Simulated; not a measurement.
# What a change does: single-point calculation on TiAl

System: TiAl (Amm2, 2 atoms in the cell).
Method of run A: DFT r2SCAN, scalar-relativistic, plane waves, PAW, no spin polarisation.

The structure derives from a Materials Project entry. Text and figures count atoms from 1; the logs count them from 0 in places.

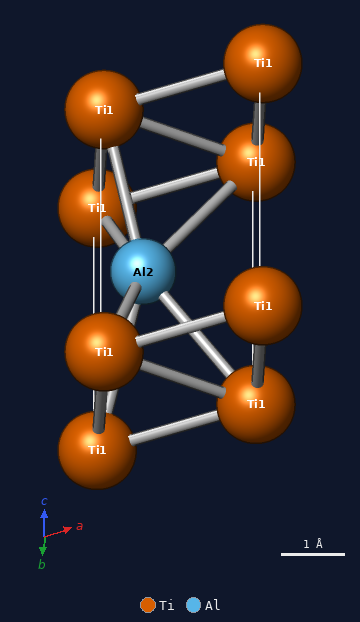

Fig. 1: The structure as given in the input (ball-and-stick view of the cell of the calculation, seen at an oblique angle; atoms are numbered from 1 in the order of the input). An atom can appear more than once, as a periodic image.

### Input file, run A
```yaml
crystal:
  lattice:
    - [2.8685970537, 0.0, 0.0]
    - [-1.4342985268, 2.4842779217, 0.0]
    - [0.0, 0.0, 4.6338675686]
  atoms:
    - { symbol: Ti, position: [0.0226897818, 0.0453795636, 0.0] }
    - { symbol: Al, position: [0.2930801881, 0.5861603762, 0.5] }
basis:
  ecutwfc: 500
kpoints:
  mp_grid: { grid: [24, 24, 14] }
hamiltonian:
  xc: r2scan
scf:
  occupations: { method: gaussian, width: 0.15 }
output:
  forces: true
  stress: true
  eigenvalues: true
```

Launched with:
```bash
dft run input.yaml --threads 2 --pin off --max-ram 5120MiB --backend cpu --events-out ev --progress --plain --runs-dir out
```

Hardware: 2 threads of Intel Xeon @ 2.50GHz (Skylake/Cascade Lake), 32 GiB of memory available, shared host.

### Output, shortened to warnings, some set-up lines, iterations and results (run A)
```
Basis set: ecut = 500 eV, 833 PW (Γ), exchange–correlation on 96×96×144 points (64 copies of the dense FFT grid, shifted against one another)
Symmetry: 4 space group operations
k-points: 1256 of 8064 (time reversal used)
Initial density: superposition of atomic densities (neutral atoms: chi_scale 0, normalization atom), corrected by the library's trained network
[...]
SCF iter   1: F=—  HF=-3045.199596 eV  |F-HF|=—  |Δ(HF+E_count)|=         —  Δρ=1.82e-2  dr2=1.64e-1  dr2_τ=1.45e-2  ethr=1.77e-3  ⟨swp⟩=5.0  Hψ=76182  notcnv=0
SCF iter   2: F=—  HF=-3045.206757 eV  |F-HF|=—  |Δ(HF+E_count)|=   7.16e-3  Δρ=3.83e-3  dr2=3.40e-3  dr2_τ=1.92e-3  ethr=1.09e-3  ⟨swp⟩=2.9  Hψ=37064  notcnv=0  defer=212
SCF iter   3: F=—  HF=-3045.207600 eV  |F-HF|=—  |Δ(HF+E_count)|=   8.44e-4  Δρ=2.06e-3  dr2=8.44e-4  dr2_τ=1.25e-4  ethr=2.27e-5  ⟨swp⟩=2.2  Hψ=21611  notcnv=0  defer=212
SCF iter   4: F=—  HF=-3045.208169 eV  |F-HF|=—  |Δ(HF+E_count)|=   5.68e-4  Δρ=5.21e-4  dr2=2.19e-4  dr2_τ=3.27e-6  ethr=5.63e-6  ⟨swp⟩=3.0  Hψ=24319  notcnv=0  defer=212
SCF iter   5: F=—  HF=-3045.208149 eV  |F-HF|=—  |Δ(HF+E_count)|=   1.99e-5  Δρ=1.58e-4  dr2=1.31e-5  dr2_τ=8.66e-7  ethr=1.46e-6  ⟨swp⟩=2.1  Hψ=18010  notcnv=0  defer=212
SCF iter   6: F=—  HF=-3045.208150 eV  |F-HF|=—  |Δ(HF+E_count)|=   8.23e-7  Δρ=3.60e-5  dr2=3.41e-7  dr2_τ=3.28e-8  ethr=8.75e-8  ⟨swp⟩=1.9  Hψ=17729  notcnv=0  defer=212
SCF iter   7: F=-3045.208150 eV  HF=-3045.208150 eV  |F-HF|=2.94e-9  |Δ(HF+E_count)|=   6.51e-8  Δρ=6.27e-6  dr2=5.59e-9  dr2_τ=6.69e-10  ethr=6.67e-10  ⟨swp⟩=4.9  Hψ=49505  …
SCF 1 converged in 7 iterations: F = -3045.208150 eV  dr2 = 5.59e-9
SCF converged after 7 iterations
Free energy (F): -3045.208150 eV
Harris-Foulkes:  -3045.208150 eV  (|F-HF|=2.94e-9)
Internal energy: -3045.182173 eV  (E = F + TS)
E sigma→0 (E₀):  -3045.195161 eV
Entropy (-TS):   -0.025977 eV (-12.988 meV/atom)
Fermi energy:    10.519351 eV
--- Per-component energies (eV) ---
  E_band       = -182.210537
  E_kinetic    = 296.171134
  E_local      = -1145.054663  (includes V_loc(G=0)·N_el)
  E_nonlocal   = 17.346412
  E_hartree    = 493.529088
  E_xc         = -129.915163
  E_vxc        = -164.309657  (∫ρ·V_xc dr)
  E_paw        = -1530.088514  (= ΣΔE_a)
  E_vpaw       = -183.768203  (= ΣTr[D̂ρ^β])
  E_aug_tail   = 0.000090  (compensation charges beyond the density's cutoff)
  E_vtau       = 10.346589  (kinetic-family band-sum trace: ∫τ·v_τ [+ j·A + Jᵃ·Aᵃ] dr)
  E_ewald      = -1046.856991
  E_core_change = -0.313565  (= ΣΔE_core)
  E_smearing   = -0.025977  (= −TS)
  E_closure    = 0.000000  (closes the sum)
  Σ components = -3045.208150   (vs F -3045.208150, Δ=0.00e0)
--- Forces (eV/Å), atoms counted from 1 ---
  atom   1  Ti    -0.00000000    -0.91174330     0.00000000
  atom   2  Al     0.00000000     0.91178389     0.00000000
  max |Σ_I F_I| component: 4.06e-5 eV/Å
--- Stress (GPa, compression-positive) ---
       -4.872366       0.000000       0.000000
        0.000000       4.561260       0.000000
        0.000000       0.000000       3.543324
  P = ⅓ Tr σ = 1.0774 GPa (10.774 kbar)
```

For run B the input was changed thus:
```diff
-    - { symbol: Ti, position: [0.0226897818, 0.0453795636, 0.0] }
-    - { symbol: Al, position: [0.2930801881, 0.5861603762, 0.5] }
+    - { symbol: Ti, position: [0.0056724455, 0.0113448909, 0.0] }
+    - { symbol: Al, position: [0.323270047, 0.646540094, 0.5] }
```

Predict how the results change.

With the same functional and potentials, run B lies 62.9 meV per atom lower. The pressure goes from 1.08 to 0.07 GPa. The largest force goes from 0.912 to 0.190 eV/Å. The number of SCF iterations is the same.

### Output, shortened to warnings, some set-up lines, iterations and results (run B)
```
Basis set: ecut = 500 eV, 833 PW (Γ), exchange–correlation on 96×96×144 points (64 copies of the dense FFT grid, shifted against one another)
Symmetry: 4 space group operations
k-points: 1256 of 8064 (time reversal used)
Initial density: superposition of atomic densities (neutral atoms: chi_scale 0, normalization atom), corrected by the library's trained network
[...]
SCF iter   1: F=—  HF=-3045.324346 eV  |F-HF|=—  |Δ(HF+E_count)|=         —  Δρ=1.78e-2  dr2=1.49e-1  dr2_τ=1.42e-2  ethr=1.77e-3  ⟨swp⟩=5.0  Hψ=76225  notcnv=0
SCF iter   2: F=—  HF=-3045.332669 eV  |F-HF|=—  |Δ(HF+E_count)|=   8.32e-3  Δρ=3.82e-3  dr2=3.28e-3  dr2_τ=1.80e-3  ethr=9.96e-4  ⟨swp⟩=3.0  Hψ=37497  notcnv=0  defer=213
SCF iter   3: F=—  HF=-3045.333432 eV  |F-HF|=—  |Δ(HF+E_count)|=   7.63e-4  Δρ=1.94e-3  dr2=6.66e-4  dr2_τ=1.04e-4  ethr=2.19e-5  ⟨swp⟩=2.0  Hψ=21398  notcnv=0  defer=213
SCF iter   4: F=—  HF=-3045.333968 eV  |F-HF|=—  |Δ(HF+E_count)|=   5.36e-4  Δρ=2.46e-4  dr2=7.71e-6  dr2_τ=1.72e-6  ethr=4.44e-6  ⟨swp⟩=2.9  Hψ=24553  notcnv=0  defer=213
SCF iter   5: F=—  HF=-3045.333979 eV  |F-HF|=—  |Δ(HF+E_count)|=   1.14e-5  Δρ=2.95e-5  dr2=6.42e-7  dr2_τ=1.64e-8  ethr=5.14e-8  ⟨swp⟩=2.1  Hψ=22572  notcnv=0  defer=213
SCF iter   6: F=—  HF=-3045.333979 eV  |F-HF|=—  |Δ(HF+E_count)|=   2.12e-8  Δρ=2.00e-5  dr2=4.51e-7  dr2_τ=7.53e-9  ethr=6.67e-10  ⟨swp⟩=5.6  Hψ=65566  notcnv=0
SCF iter   7: F=-3045.333979 eV  HF=-3045.333979 eV  |F-HF|=4.74e-8  |Δ(HF+E_count)|=   7.08e-8  Δρ=7.33e-6  dr2=5.67e-8  dr2_τ=1.96e-10  ethr=6.67e-10  ⟨swp⟩=3.0  Hψ=46776  …
SCF 1 converged in 7 iterations: F = -3045.333979 eV  dr2 = 5.67e-8
SCF converged after 7 iterations
Free energy (F): -3045.333979 eV
Harris-Foulkes:  -3045.333979 eV  (|F-HF|=4.74e-8)
Internal energy: -3045.307004 eV  (E = F + TS)
E sigma→0 (E₀):  -3045.320491 eV
Entropy (-TS):   -0.026975 eV (-13.488 meV/atom)
Fermi energy:    10.524071 eV
--- Per-component energies (eV) ---
  E_band       = -182.386156
  E_kinetic    = 295.953476
  E_local      = -1143.732283  (includes V_loc(G=0)·N_el)
  E_nonlocal   = 17.151064
  E_hartree    = 492.901758
  E_xc         = -129.901521
  E_vxc        = -164.265575  (∫ρ·V_xc dr)
  E_paw        = -1529.987421  (= ΣΔE_a)
  E_vpaw       = -183.616052  (= ΣTr[D̂ρ^β])
  E_aug_tail   = 0.000089  (compensation charges beyond the density's cutoff)
  E_vtau       = 10.327495  (kinetic-family band-sum trace: ∫τ·v_τ [+ j·A + Jᵃ·Aᵃ] dr)
  E_ewald      = -1047.378600
  E_core_change = -0.313565  (= ΣΔE_core)
  E_smearing   = -0.026975  (= −TS)
  E_closure    = 0.000000  (closes the sum)
  Σ components = -3045.333979   (vs F -3045.333979, Δ=0.00e0)
--- Forces (eV/Å), atoms counted from 1 ---
  atom   1  Ti    -0.00000000    -0.18992594     0.00000000
  atom   2  Al     0.00000000     0.18994008     0.00000000
  max |Σ_I F_I| component: 1.41e-5 eV/Å
--- Stress (GPa, compression-positive) ---
       -1.292309       0.000000       0.000000
        0.000000       1.437714       0.000000
        0.000000       0.000000       0.066215
  P = ⅓ Tr σ = 0.0705 GPa (0.705 kbar)
```

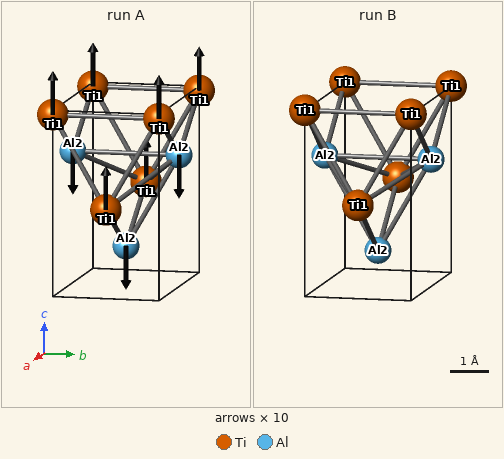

Fig. 2: The two input geometries at one scale (ball-and-stick view of the cell 2 times as large as that of the calculation, set on its symmetry axes, seen slightly off an axis). The black arrows on the first give the shifts of the atoms relative to the cell, with their mean removed, magnified 10 times. The largest moves, 0.12 Å, are those of Ti1 and Al2. Largest moves by element: Ti 0.12 Å, Al 0.12 Å. (The mean shift of all atoms is removed.) The lattice vectors keep their values. Among the contacts that change: Ti1–Al2 2.678 → 2.803 Å.

### The two runs side by side

```tsv
quantity	run A	run B
outcome	converged	converged
free energy per atom (eV)	−1522.6041	−1522.6670
energy per atom, smearing taken to zero (eV)	−1522.5976	−1522.6602
gap on the mesh (eV)	0.00	0.00
pressure (GPa)	1.08	0.07
largest force (eV/Å)	0.912	0.190
SCF iterations	7	7
irreducible k-points	1256	1256
plane waves at Γ	833	833
wall time (shared host)	40 s	45 s
```
